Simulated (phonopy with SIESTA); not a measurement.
# How the atoms of CsCaH₃ vibrate

CsCaH₃ in the cubic space group Pm3̄m; a = 4.521 Å. The arrows show how the atoms move in two of the vibrations at the zone centre; half a period later all arrows turn round. Modes computed with LDA in SIESTA and phonopy from the forces in 1 × 1 × 1 supercells with displaced atoms (4 × 4 × 4 k-points for the unit cell).

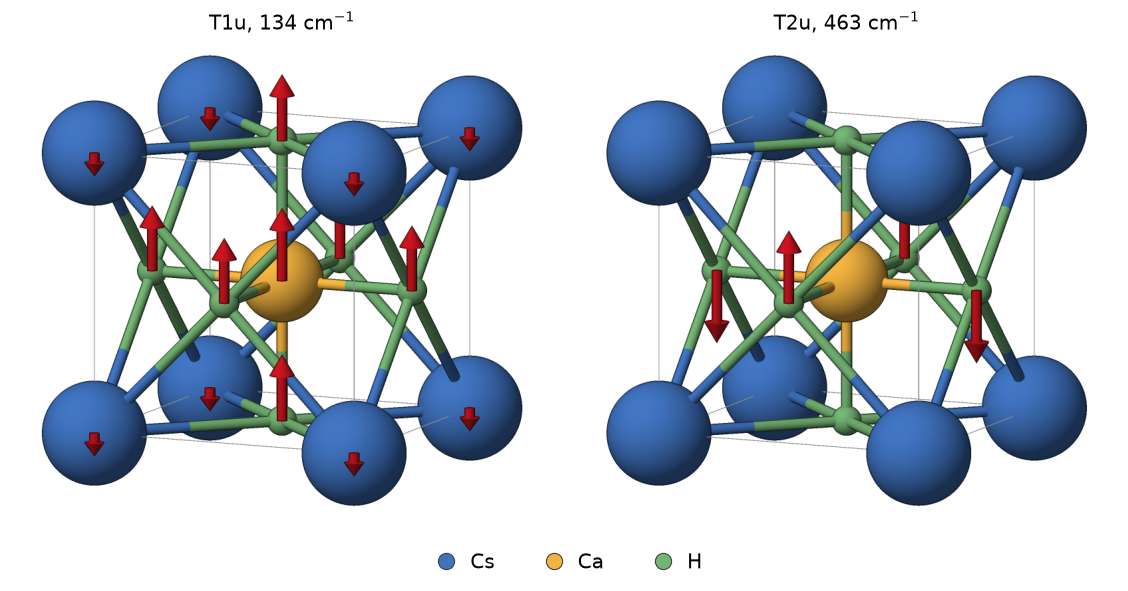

The T1u mode at 134 cm⁻¹ is threefold, so the motion can also point elsewhere; in it Ca has 71 % of the kinetic energy. The T2u mode at 463 cm⁻¹ is threefold, so the motion can also point elsewhere; in it the Cs atom and the Ca atom stay at rest and the H atoms move.

The structure is taken as given: this run doesn't tell whether it is the form that the compound takes at room conditions.

Run time: 80 s on 4 threads of Arm Neoverse V1, shared host (SIESTA, forces on displaced supercells, LDA, CsCaH3, 5 atoms, k-mesh 4×4×4, basis DZP, supercell 1×1×1).
